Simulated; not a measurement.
**BrH₄NSeSi: a few dozen steps of dynamics**

What does BrH₄NSeSi do in its first 25 fs at constant energy, with the temperature set to 300 K?

The runs use an electronic-structure code, Gaussian basis; r2SCAN/def2-SVP.

### Step 1. The relaxed structure

The structure was relaxed beforehand with PBE0-D4 in a triple-zeta def2 set.

SMILES `N[SiH]([SeH])Br`, 8 atoms, charge 0, spin multiplicity 1.

Atoms are counted from 1 here; the program's logs count them from 0.

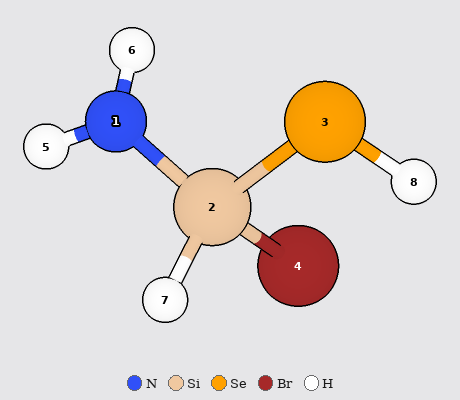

The structure; nitrogen blue, silicon light orange, selenium orange, bromine red, hydrogen white; atoms are numbered from 1 in the order of the file.

As a file:

```mol
BrH4NSeSi
  3D, bonds by distance, orders not assigned

  8  7  0  0  0  0  0  0  0  0999 V2000
   -0.1623    1.4233   -0.2201 N   0  0
   -0.3085   -0.2166    0.1899 Si  0  0
    1.7611   -0.8475    0.8631 Se  0  0
   -0.9717   -1.5925   -1.4487 Br  0  0
   -0.9791    2.0124   -0.2554 H   0  0
    0.5539    1.7315   -0.8583 H   0  0
   -1.3592   -0.3266    1.2222 H   0  0
    1.5580   -2.2411    0.4516 H   0  0
  1  2  8  0
  2  3  8  0
  2  4  8  0
  1  5  8  0
  1  6  8  0
  2  7  8  0
  3  8  8  0
M  END
```

### Step 2. Dynamics

in.yaml

```yaml
crystal:
  periodic: [false, false, false]
  atoms:
    - {symbol: N, position_ang: [-0.162275, 1.423327, -0.220079]}
    - {symbol: Si, position_ang: [-0.308484, -0.216633, 0.189852]}
    - {symbol: Se, position_ang: [1.761140, -0.847524, 0.863084]}
    - {symbol: Br, position_ang: [-0.971716, -1.592454, -1.448743]}
    - {symbol: H, position_ang: [-0.979112, 2.012385, -0.255371]}
    - {symbol: H, position_ang: [0.553866, 1.731542, -0.858308]}
    - {symbol: H, position_ang: [-1.359235, -0.326592, 1.222195]}
    - {symbol: H, position_ang: [1.558017, -2.241052, 0.451569]}
basis:
  gaussian: {orbitals: def2-SVP}
hamiltonian: {xc: {name: r2SCAN}}
md: {timestep: 0.5 fs, n_steps: 50, ensemble: nve, temperature: 300, initial_velocities: maxwell_boltzmann, seed: 785}
```

The run is started by

```sh
dft run in.yaml --threads 4 --pin off --events-out ev --progress --plain --max-ram 10444MiB
```

The log of the run, cut to the lines that bear on the results:

```text
Functional definition: r2SCAN
  name "r2SCAN"
  cite "Furness, Kaplan, Ning, Perdew & Sun, J. Phys. Chem. Lett. 11, 8208 (2020) doi:10.1021/acs.jpclett.0c02405"
  cite "Furness, Kaplan, Ning, Perdew & Sun, J. Phys. Chem. Lett. 11, 9248 (2020) doi:10.1021/acs.jpclett.0c03077"
  parent r2scan
[...]
1291 factors; their error is unknown
[...]
mean field -144809.72607675 eV, -5321.6592777627 hartree, gradient 2.8e-5 eV, S^2 0.000000; 0 other end points of the search recorded, 0 dependent functions left out
[...]
reference -144809.72608563 eV, -5321.6592780890 hartree; 47, 47 occupied and 69, 69 virtual orbitals, 1291 factors
md step     0: t =     0.00 fs  T =   300.0 K  F+E_penalty+E_count = -144809.72607675 eV  E_kin = 0.232668 eV  conserved = -144809.49340875 eV  (28 SCF iters)
[...]
md step    12: t =     6.00 fs  T =   178.4 K  F+E_penalty+E_count = -144809.63131739 eV  E_kin = 0.138344 eV  conserved = -144809.49297343 eV  (31 SCF iters)
[...]
md step    24: t =    12.00 fs  T =   171.1 K  F+E_penalty+E_count = -144809.62589708 eV  E_kin = 0.132726 eV  conserved = -144809.49317142 eV  (31 SCF iters)
[...]
md step    36: t =    18.00 fs  T =   173.0 K  F+E_penalty+E_count = -144809.62729068 eV  E_kin = 0.134134 eV  conserved = -144809.49315706 eV  (31 SCF iters)
[...]
md step    48: t =    24.00 fs  T =   154.5 K  F+E_penalty+E_count = -144809.61284003 eV  E_kin = 0.119824 eV  conserved = -144809.49301554 eV  (31 SCF iters)
[...]
md step    49: t =    24.50 fs  T =   146.2 K  F+E_penalty+E_count = -144809.60639269 eV  E_kin = 0.113418 eV  conserved = -144809.49297467 eV  (31 SCF iters)
[...]
md step    50: t =    25.00 fs  T =   141.6 K  F+E_penalty+E_count = -144809.60280359 eV  E_kin = 0.109808 eV  conserved = -144809.49299539 eV  (30 SCF iters)
Total energy: -144809.60281262 eV, -5321.6547478897 hartree
Atom 0 at    -0.176665     1.515246    -0.169724 Å, force    -0.114946    -0.086609    -0.290714 eV/Å
Atom 1 at    -0.266676    -0.202192     0.183033 Å, force    -0.107502     0.992626    -0.707161 eV/Å
Atom 2 at     1.793715    -0.841799     0.890320 Å, force     0.127405     0.664702    -0.043775 eV/Å
Atom 3 at    -1.014168    -1.623664    -1.488262 Å, force     0.296661     0.451579     0.453926 eV/Å
Atom 4 at    -1.033915     2.081578    -0.277704 Å, force     0.379890    -0.613640     0.224776 eV/Å
Atom 5 at     0.560681     1.984641    -0.712617 Å, force    -0.194410    -0.607449     0.236536 eV/Å
Atom 6 at    -1.296130    -0.319341     1.220228 Å, force    -0.287998    -0.116046     0.187909 eV/Å
Atom 7 at     1.391145    -2.224733     0.819306 Å, force    -0.099101    -0.685163    -0.061497 eV/Å
Dipole moment:    -0.015228     0.381138     0.043171 e Å
```

It took 2.2 min on 4 threads of Arm Neoverse V1, shared host.

### Step 3. Frames and traces

One row in 4; energies are counted from the first frame:

```csv
time (fs),T (K),potential (meV),conserved (meV),N1–Si2 (Å)
0.0,300,0.0,0.00,1.697
2.0,261,30.4,0.24,1.679
4.0,208,71.4,0.30,1.665
6.0,178,94.8,0.44,1.658
8.0,190,85.6,0.07,1.661
10.0,168,103.1,0.39,1.671
12.0,171,100.2,0.24,1.685
14.0,178,94.7,0.20,1.700
16.0,172,99.8,0.30,1.716
18.0,173,98.8,0.25,1.732
20.0,182,92.2,0.32,1.744
22.0,195,81.7,0.01,1.751
24.0,155,113.2,0.39,1.754
```

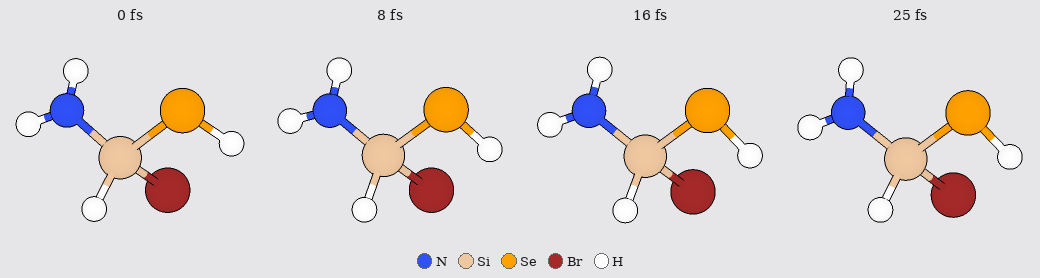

Four frames; sticks are those of the first frame.

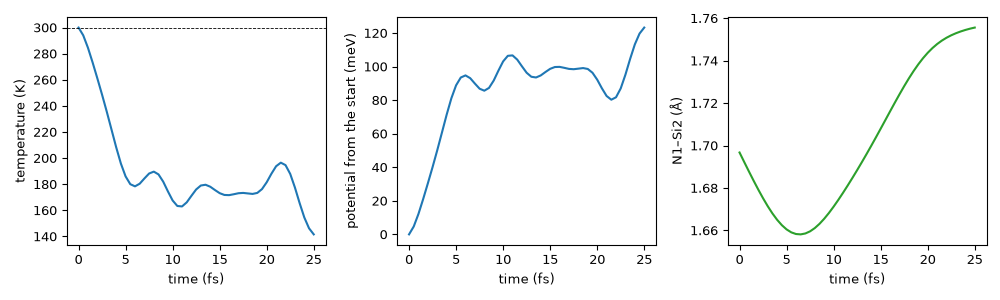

Temperature (the set value dashed), potential energy and the bond that swings most.

Positions (Å) and forces (eV/Å) at 25.0 fs:

```xyz
8

N    -0.177    1.515   -0.170   -0.115   -0.087   -0.291
Si   -0.267   -0.202    0.183   -0.108    0.993   -0.707
Se    1.794   -0.842    0.890    0.127    0.665   -0.044
Br   -1.014   -1.624   -1.488    0.297    0.452    0.454
H    -1.034    2.082   -0.278    0.380   -0.614    0.225
H     0.561    1.985   -0.713   -0.194   -0.607    0.237
H    -1.296   -0.319    1.220   -0.288   -0.116    0.188
H     1.391   -2.225    0.819   -0.099   -0.685   -0.061
```

### Step 4. Outcome

| quantity | value |
| --- | --- |
| length | 50 steps of 0.5 fs |
| temperature, first and last frame | 300, 142 K |
| temperature, second half | mean 175 K, from 142 to 197 K |
| swing of the potential | 123 meV |
| largest change of the conserved energy | 0.47 meV |
| range of N1–Si2 | 1.658 to 1.756 Å |

From 300 K at the start the temperature swings between 142 and 300 K: with 8 atoms it has no steady value yet; starting near a minimum, about half of the kinetic energy flows into the potential. The conserved energy moves by 0.47 meV, 0.4 % of the potential's swing, so the step is short enough for this stretch. N1–Si2 swings most, by 0.10 Å; no bond breaks. A run of 25 fs gives no averages.
